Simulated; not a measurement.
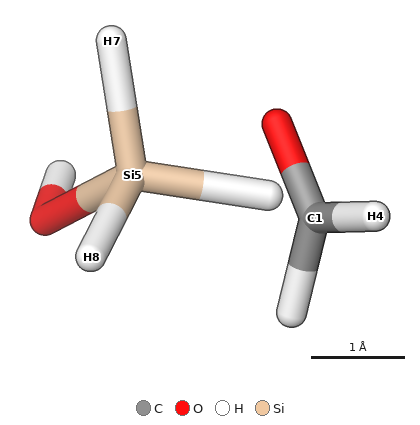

The input geometry (stick view, seen at a tilt; atoms are numbered from 1 in the order of the input).

# CH$_{6}$O$_{2}$Si: geometry relaxation (part 1 of 2)

- system: CH$_{6}$O$_{2}$Si, SMILES C=O.[SiH3]O
- method: RKS PBE0-D4/def2-TZVP

Figures and captions count atoms from 1; the log counts them from 0 in places.

**Input**
```yaml
crystal:
  periodic: [false, false, false]
  atoms:
    - {symbol: C, position_ang: [0.235568, 0.004827, -2.353517]}
    - {symbol: O, position_ang: [-0.063221, 0.915574, -1.612827]}
    - {symbol: H, position_ang: [0.508355, -1.020814, -1.968435]}
    - {symbol: H, position_ang: [0.258737, 0.129221, -3.474818]}
    - {symbol: Si, position_ang: [-0.066599, 0.087120, 1.173817]}
    - {symbol: O, position_ang: [0.058516, -0.531276, 2.741923]}
    - {symbol: H, position_ang: [-0.155157, 1.590029, 1.188952]}
    - {symbol: H, position_ang: [1.190851, -0.381248, 0.507543]}
    - {symbol: H, position_ang: [-1.277238, -0.479510, 0.473876]}
    - {symbol: H, position_ang: [-0.689811, -0.313822, 3.323485]}
basis:
  gaussian: {orbitals: def2-TZVP}
hamiltonian: {xc: pbe0, dispersion: d4}
relax: {f_tol: 0.005, max_steps: 200}
```

Hardware: 4 threads of Arm Neoverse V2, 23 GiB of memory available, shared host.

Launched with:
```bash
dft run in.yaml --threads 4 --pin off --events-out ev --progress --plain --max-ram 9574MiB
```

**Output**
```
Functional definition: PBE0
  name "PBE0"
  cite "Adamo & Barone, J. Chem. Phys. 110, 6158 (1999) doi:10.1063/1.478522"
  cite "Perdew, Burke & Ernzerhof, Phys. Rev. Lett. 77, 3865 (1996) doi:10.1103/PhysRevLett.77.3865"
  parent pbe
  parameter a = 0.25
  parameter kappa = 0.804
  parameter beta = 0.06672455060314922
  exchange = (1 - a)*pbe_x(kappa = kappa, mu = beta*pi^2/3) + a*exact_x
  correlation = pbe_c(beta = beta)
1014 factors; their error is unknown
mean field evaluation 1: about -13093.3330 eV, gradient 6.2e1 eV
mean field evaluation 2: about -13080.2029 eV, gradient 1.0e2 eV
mean field evaluation 4: about -13099.6248 eV, gradient 7.2e0 eV
mean field evaluation 8: about -13099.7124 eV, gradient 2.5e-1 eV
mean field evaluation 16: about -13099.7507 eV, gradient 9.1e-5 eV
mean field -13099.75074147 eV, -481.4069604190 hartree, gradient 1.5e-5 eV, S^2 0.000000; 0 other end points of the search recorded, 0 dependent functions left out
the calculation of the forces begins
reference -13099.75077392 eV, -481.4069616114 hartree; 21, 21 occupied and 145, 145 virtual orbitals, 1014 factors
relax step   1: F+E_penalty+E_count = -13099.86916766 eV  Δ(F+E_penalty+E_count) = +0.000e0 eV  max|allowed force component| = 1.033e0 eV/Å  Δτ_max = 0.0000 Å  (29 SCF iters, accepted)
these checks for a lower state are left out or cut short: starts, cluster_reference, orbital_swaps, neighbouring_geometries, increment
1014 factors; their error is unknown
mean field -13099.80168964 eV, -481.4088327298 hartree, gradient 7.7e-6 eV, S^2 0.000000; 0 other end points of the search recorded, 0 dependent functions left out
[... from here on the field's lines of each further geometry are left out, up to the last ...]
relax step   2: F+E_penalty+E_count = -13099.91965869 eV  Δ(F+E_penalty+E_count) = -5.049e-2 eV  max|allowed force component| = 4.512e-1 eV/Å  Δτ_max = 0.0353 Å  (33 SCF iters, accepted)
relax step   3: F+E_penalty+E_count = -13099.89441802 eV  Δ(F+E_penalty+E_count) = +2.524e-2 eV  max|allowed force component| = 9.941e-1 eV/Å  Δτ_max = 0.0615 Å  (33 SCF iters, rejected (line search))
relax step   4: F+E_penalty+E_count = -13099.92738334 eV  Δ(F+E_penalty+E_count) = -7.725e-3 eV  max|allowed force component| = 7.426e-2 eV/Å  Δτ_max = 0.0307 Å  (34 SCF iters, accepted)
relax step   5: F+E_penalty+E_count = -13099.92853518 eV  Δ(F+E_penalty+E_count) = -1.152e-3 eV  max|allowed force component| = 9.061e-2 eV/Å  Δτ_max = 0.0222 Å  (33 SCF iters, accepted)
relax step   6: F+E_penalty+E_count = -13099.92896552 eV  Δ(F+E_penalty+E_count) = -4.303e-4 eV  max|allowed force component| = 4.306e-2 eV/Å  Δτ_max = 0.0211 Å  (34 SCF iters, accepted)
relax step   7: F+E_penalty+E_count = -13099.92946463 eV  Δ(F+E_penalty+E_count) = -4.991e-4 eV  max|allowed force component| = 8.696e-3 eV/Å  Δτ_max = 0.0346 Å  (33 SCF iters, accepted)
relax step   8: F+E_penalty+E_count = -13099.92944979 eV  Δ(F+E_penalty+E_count) = +1.483e-5 eV  max|allowed force component| = 1.287e-1 eV/Å  Δτ_max = 0.0812 Å  (32 SCF iters, rejected (line search))
relax step   9: F+E_penalty+E_count = -13099.92963358 eV  Δ(F+E_penalty+E_count) = -1.689e-4 eV  max|allowed force component| = 4.969e-2 eV/Å  Δτ_max = 0.0406 Å  (33 SCF iters, accepted)
relax step  10: F+E_penalty+E_count = -13099.92435126 eV  Δ(F+E_penalty+E_count) = +5.282e-3 eV  max|allowed force component| = 3.509e-1 eV/Å  Δτ_max = 0.0967 Å  (32 SCF iters, rejected (line search))
relax step  11: F+E_penalty+E_count = -13099.93026256 eV  Δ(F+E_penalty+E_count) = -6.290e-4 eV  max|allowed force component| = 2.100e-2 eV/Å  Δτ_max = 0.0483 Å  (33 SCF iters, accepted)
relax step  12: F+E_penalty+E_count = -13099.92952340 eV  Δ(F+E_penalty+E_count) = +7.392e-4 eV  max|allowed force component| = 1.543e-1 eV/Å  Δτ_max = 0.0495 Å  (32 SCF iters, rejected (line search))
relax step  13: F+E_penalty+E_count = -13099.93063705 eV  Δ(F+E_penalty+E_count) = -3.745e-4 eV  max|allowed force component| = 2.633e-2 eV/Å  Δτ_max = 0.0247 Å  (33 SCF iters, accepted)
relax step  14: F+E_penalty+E_count = -13099.93089480 eV  Δ(F+E_penalty+E_count) = -2.577e-4 eV  max|allowed force component| = 4.028e-2 eV/Å  Δτ_max = 0.0244 Å  (34 SCF iters, accepted)
relax step  15: F+E_penalty+E_count = -13099.93119398 eV  Δ(F+E_penalty+E_count) = -2.992e-4 eV  max|allowed force component| = 9.151e-2 eV/Å  Δτ_max = 0.0373 Å  (33 SCF iters, accepted)
relax step  16: F+E_penalty+E_count = -13099.93157452 eV  Δ(F+E_penalty+E_count) = -3.805e-4 eV  max|allowed force component| = 1.300e-1 eV/Å  Δτ_max = 0.0549 Å  (33 SCF iters, accepted)
relax step  17: F+E_penalty+E_count = -13099.91197322 eV  Δ(F+E_penalty+E_count) = +1.960e-2 eV  max|allowed force component| = 8.895e-1 eV/Å  Δτ_max = 0.0835 Å  (33 SCF iters, rejected (line search))
relax step  18: F+E_penalty+E_count = -13099.93277341 eV  Δ(F+E_penalty+E_count) = -1.199e-3 eV  max|allowed force component| = 3.009e-2 eV/Å  Δτ_max = 0.0417 Å  (31 SCF iters, accepted)
relax step  19: F+E_penalty+E_count = -13099.93271855 eV  Δ(F+E_penalty+E_count) = +5.485e-5 eV  max|allowed force component| = 1.303e-1 eV/Å  Δτ_max = 0.0405 Å  (34 SCF iters, rejected (line search))
relax step  20: F+E_penalty+E_count = -13099.93307997 eV  Δ(F+E_penalty+E_count) = -3.066e-4 eV  max|allowed force component| = 2.576e-2 eV/Å  Δτ_max = 0.0203 Å  (33 SCF iters, accepted)
relax step  21: F+E_penalty+E_count = -13099.93336530 eV  Δ(F+E_penalty+E_count) = -2.853e-4 eV  max|allowed force component| = 3.948e-2 eV/Å  Δτ_max = 0.0207 Å  (33 SCF iters, accepted)
relax step  22: F+E_penalty+E_count = -13099.93373387 eV  Δ(F+E_penalty+E_count) = -3.686e-4 eV  max|allowed force component| = 5.745e-2 eV/Å  Δτ_max = 0.0311 Å  (32 SCF iters, accepted)
relax step  23: F+E_penalty+E_count = -13099.93426349 eV  Δ(F+E_penalty+E_count) = -5.296e-4 eV  max|allowed force component| = 6.116e-2 eV/Å  Δτ_max = 0.0463 Å  (33 SCF iters, accepted)
relax step  24: F+E_penalty+E_count = -13099.92889519 eV  Δ(F+E_penalty+E_count) = +5.368e-3 eV  max|allowed force component| = 4.421e-1 eV/Å  Δτ_max = 0.0376 Å  (33 SCF iters, rejected (line search))
relax step  25: F+E_penalty+E_count = -13099.93459533 eV  Δ(F+E_penalty+E_count) = -3.318e-4 eV  max|allowed force component| = 3.029e-2 eV/Å  Δτ_max = 0.0188 Å  (33 SCF iters, accepted)
relax step  26: F+E_penalty+E_count = -13099.93501280 eV  Δ(F+E_penalty+E_count) = -4.175e-4 eV  max|allowed force component| = 1.168e-2 eV/Å  Δτ_max = 0.0341 Å  (32 SCF iters, accepted)
relax step  27: F+E_penalty+E_count = -13099.93512397 eV  Δ(F+E_penalty+E_count) = -1.112e-4 eV  max|allowed force component| = 3.542e-2 eV/Å  Δτ_max = 0.0137 Å  (33 SCF iters, accepted)
relax step  28: F+E_penalty+E_count = -13099.93527529 eV  Δ(F+E_penalty+E_count) = -1.513e-4 eV  max|allowed force component| = 1.188e-1 eV/Å  Δτ_max = 0.0473 Å  (33 SCF iters, accepted)
relax step  29: F+E_penalty+E_count = -13099.93249665 eV  Δ(F+E_penalty+E_count) = +2.779e-3 eV  max|allowed force component| = 2.497e-1 eV/Å  Δτ_max = 0.1176 Å  (33 SCF iters, rejected (line search))
relax step  30: F+E_penalty+E_count = -13099.93554404 eV  Δ(F+E_penalty+E_count) = -2.688e-4 eV  max|allowed force component| = 6.570e-2 eV/Å  Δτ_max = 0.0191 Å  (34 SCF iters, accepted)
relax step  31: F+E_penalty+E_count = -13099.93254009 eV  Δ(F+E_penalty+E_count) = +3.004e-3 eV  max|allowed force component| = 2.359e-1 eV/Å  Δτ_max = 0.0192 Å  (31 SCF iters, rejected (line search))
relax step  32: F+E_penalty+E_count = -13099.93569213 eV  Δ(F+E_penalty+E_count) = -1.481e-4 eV  max|allowed force component| = 1.146e-2 eV/Å  Δτ_max = 0.0093 Å  (35 SCF iters, accepted)
relax step  33: F+E_penalty+E_count = -13099.93587025 eV  Δ(F+E_penalty+E_count) = -1.781e-4 eV  max|allowed force component| = 1.777e-2 eV/Å  Δτ_max = 0.0293 Å  (33 SCF iters, accepted)
relax step  34: F+E_penalty+E_count = -13099.93537731 eV  Δ(F+E_penalty+E_count) = +4.929e-4 eV  max|allowed force component| = 2.141e-1 eV/Å  Δτ_max = 0.0442 Å  (32 SCF iters, rejected (line search))
relax step  35: F+E_penalty+E_count = -13099.93595794 eV  Δ(F+E_penalty+E_count) = -8.770e-5 eV  max|allowed force component| = 3.253e-2 eV/Å  Δτ_max = 0.0214 Å  (33 SCF iters, accepted)
relax step  36: F+E_penalty+E_count = -13099.93600077 eV  Δ(F+E_penalty+E_count) = -4.283e-5 eV  max|allowed force component| = 4.732e-2 eV/Å  Δτ_max = 0.0132 Å  (33 SCF iters, accepted)
relax step  37: F+E_penalty+E_count = -13099.93603840 eV  Δ(F+E_penalty+E_count) = -3.763e-5 eV  max|allowed force component| = 4.646e-2 eV/Å  Δτ_max = 0.0160 Å  (33 SCF iters, accepted)
relax step  38: F+E_penalty+E_count = -13099.93405774 eV  Δ(F+E_penalty+E_count) = +1.981e-3 eV  max|allowed force component| = 2.321e-1 eV/Å  Δτ_max = 0.0498 Å  (32 SCF iters, rejected (line search))
relax step  39: F+E_penalty+E_count = -13099.93606251 eV  Δ(F+E_penalty+E_count) = -2.410e-5 eV  max|allowed force component| = 3.974e-2 eV/Å  Δτ_max = 0.0031 Å  (34 SCF iters, accepted)
relax step  40: F+E_penalty+E_count = -13099.93604759 eV  Δ(F+E_penalty+E_count) = +1.492e-5 eV  max|allowed force component| = 9.167e-2 eV/Å  Δτ_max = 0.0248 Å  (31 SCF iters, rejected (line search))
relax step  41: F+E_penalty+E_count = -13099.93610913 eV  Δ(F+E_penalty+E_count) = -4.662e-5 eV  max|allowed force component| = 3.757e-2 eV/Å  Δτ_max = 0.0119 Å  (34 SCF iters, accepted)
relax step  42: F+E_penalty+E_count = -13099.93612495 eV  Δ(F+E_penalty+E_count) = -1.582e-5 eV  max|allowed force component| = 4.031e-2 eV/Å  Δτ_max = 0.0093 Å  (34 SCF iters, accepted)
relax step  43: F+E_penalty+E_count = -13099.93614028 eV  Δ(F+E_penalty+E_count) = -1.532e-5 eV  max|allowed force component| = 3.574e-2 eV/Å  Δτ_max = 0.0130 Å  (33 SCF iters, accepted)
relax step  44: F+E_penalty+E_count = -13099.93616117 eV  Δ(F+E_penalty+E_count) = -2.089e-5 eV  max|allowed force component| = 3.393e-2 eV/Å  Δτ_max = 0.0091 Å  (33 SCF iters, accepted)
relax step  45: F+E_penalty+E_count = -13099.93275300 eV  Δ(F+E_penalty+E_count) = +3.408e-3 eV  max|allowed force component| = 2.560e-1 eV/Å  Δτ_max = 0.0413 Å  (32 SCF iters, rejected (line search))
relax step  46: F+E_penalty+E_count = -13099.93618731 eV  Δ(F+E_penalty+E_count) = -2.614e-5 eV  max|allowed force component| = 7.526e-3 eV/Å  Δτ_max = 0.0064 Å  (34 SCF iters, accepted)
relax step  47: F+E_penalty+E_count = -13099.93619786 eV  Δ(F+E_penalty+E_count) = -1.055e-5 eV  max|allowed force component| = 2.329e-3 eV/Å  Δτ_max = 0.0013 Å  (35 SCF iters, accepted)
relax step  48: F+E_penalty+E_count = -13099.93617617 eV  Δ(F+E_penalty+E_count) = +2.168e-5 eV  max|allowed force component| = 2.195e-2 eV/Å  Δτ_max = 0.0063 Å  (34 SCF iters, rejected (line search))
the calculation of the forces begins
reference -13099.81812525 eV, -481.4094367272 hartree; 21, 21 occupied and 145, 145 virtual orbitals, 1014 factors
relax step  49: F+E_penalty+E_count = -13099.93619847 eV  Δ(F+E_penalty+E_count) = -6.189e-7 eV  max|allowed force component| = 1.820e-3 eV/Å  Δτ_max = 0.0007 Å  (35 SCF iters, accepted)
```

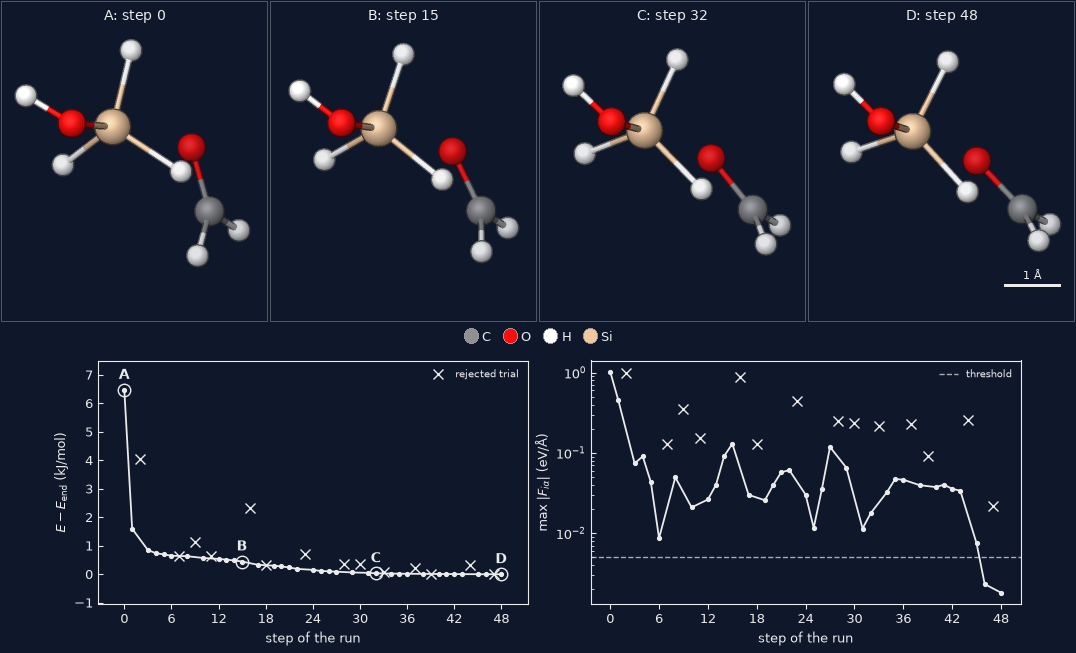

Frames of the relaxation (ball-and-stick view, seen at a tilt) above the curves, on which the letters mark them (the first geometry is step 0 here and step 1 in the log).

Cost: the PBE0-D4/def2-TZVP relaxation behind this (10 atoms in its input) took 91 s of wall time on 4 threads of Arm Neoverse V2. The machine was shared with other jobs. The program was a development build.
